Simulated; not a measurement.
## SiN$_{2}$H$_{4}$Cl$_{2}$: single-point calculation

The run: single-point calculation of SiN$_{2}$H$_{4}$Cl$_{2}$. Method and program: RKS PBE0-D4/def2-TZVPP.

The geometry comes from this level: PBE0-D4/def2-TZVP.

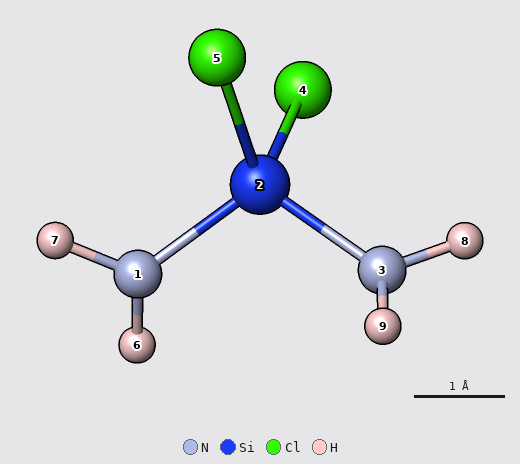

The structure as given in the input (ball-and-stick view, seen at a tilt; atoms are numbered from 1 in the order of the input). Bond lengths as drawn: Cl–Si 2.06 Å, H–N 1.01 Å and N–Si 1.69 Å.

### The input
```yaml
crystal:
  periodic: [false, false, false]
  atoms:
    - {symbol: N, position_ang: [0.003289, 1.371336, -0.521466]}
    - {symbol: Si, position_ang: [-0.064353, -0.306402, -0.338012]}
    - {symbol: N, position_ang: [0.186371, -0.691654, 1.287340]}
    - {symbol: Cl, position_ang: [-1.844165, -1.215706, -0.820861]}
    - {symbol: Cl, position_ang: [1.312172, -1.033870, -1.680998]}
    - {symbol: H, position_ang: [-0.582563, 1.963608, 0.044631]}
    - {symbol: H, position_ang: [0.215450, 1.780145, -1.416098]}
    - {symbol: H, position_ang: [-0.140628, -1.566288, 1.662287]}
    - {symbol: H, position_ang: [1.002926, -0.347369, 1.766076]}
basis:
  gaussian: {orbitals: def2-TZVPP}
hamiltonian: {xc: pbe0, dispersion: d4}
output: {orbitals: {seedname: orbitals}}
```

Machine: 4 threads of Intel Xeon @ 2.50GHz, 180 GiB of memory available, shared host.

Launch command:
```bash
dft run in.yaml --threads 4 --pin off --events-out ev --progress --plain --max-ram 10444MiB
```

### The program's output
```
Functional definition: PBE0
  name "PBE0"
  cite "Adamo & Barone, J. Chem. Phys. 110, 6158 (1999) doi:10.1063/1.478522"
  cite "Perdew, Burke & Ernzerhof, Phys. Rev. Lett. 77, 3865 (1996) doi:10.1103/PhysRevLett.77.3865"
  parent pbe
  parameter a = 0.25
  parameter kappa = 0.804
  parameter beta = 0.06672455060314922
  exchange = (1 - a)*pbe_x(kappa = kappa, mu = beta*pi^2/3) + a*exact_x
  correlation = pbe_c(beta = beta)
1487 factors; their error is unknown
mean field evaluation 1: about -35949.4699 eV, gradient 7.9e1 eV
mean field evaluation 2: about -35936.6266 eV, gradient 1.1e2 eV
mean field evaluation 4: about -35960.6083 eV, gradient 4.1e0 eV
mean field evaluation 8: about -35960.7254 eV, gradient 2.2e-1 eV
mean field -35960.72540663 eV, -1321.5322836385 hartree, gradient 6.0e-5 eV, S^2 0.000000; 0 other end points of the search recorded, 0 dependent functions left out
reference -35960.72543663 eV, -1321.5322847409 hartree; 33, 33 occupied and 211, 211 virtual orbitals, 1487 factors
Total energy: -35960.95995892 eV, -1321.5409032761 hartree
```

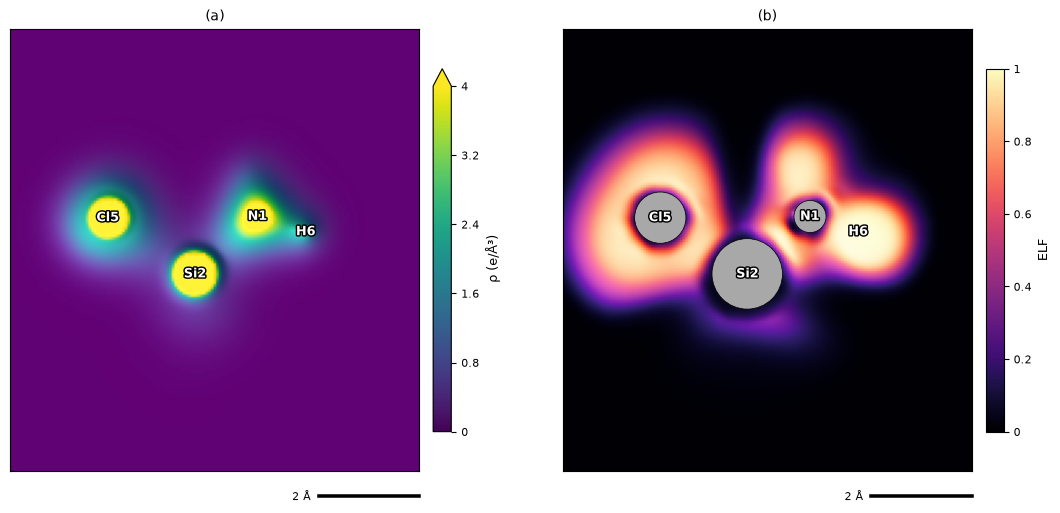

(a) total electron density; (b) electron localisation function on the plane of atoms Si2, N1 and H6. Grey discs, where drawn, cover atomic cores. The section cuts through N, Si, Cl and H sites. N–H (1.01 Å): ρ is about 2.9 e/Å³ halfway, with its minimum of 2.3 e/Å³ about 0.8 Å from N; the ELF climbs to about 1 towards the hydrogen, as it does in any bond to H; a covalent bond by its length.

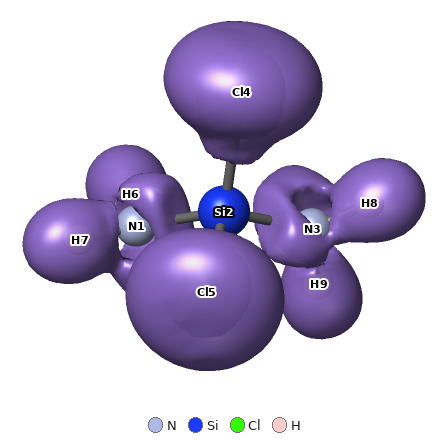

Isosurface of the electron localisation function at 0.8 (purple), seen from the side. Only the valence region is drawn (cores and ρ < 0.01 e/Å³ removed). Values along some short contacts: Si–N (1.69 Å): the ELF peaks at about 0.95 between the atoms (a polar covalent bond).

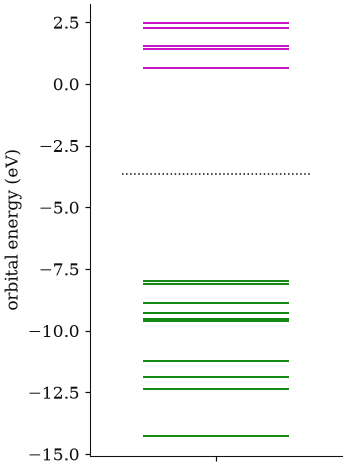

Orbital energies near the frontier; the dotted line parts filled from empty levels, and levels within 0.02 eV of each other stand side by side. Highest filled −7.99 eV, lowest empty 0.65 eV, 8.64 eV apart.

### Key numbers

- outcome: converged
- total energy: −35960.9600 eV
- mean-field energy: −35960.7254 eV
- dispersion energy: −0.2345 eV
- SCF solution under orbital rotations: stable
- HOMO: −7.99 eV
- LUMO: 0.65 eV
- wall time: 14 s (CPU time 22 s)
- peak memory: 0.71 GiB
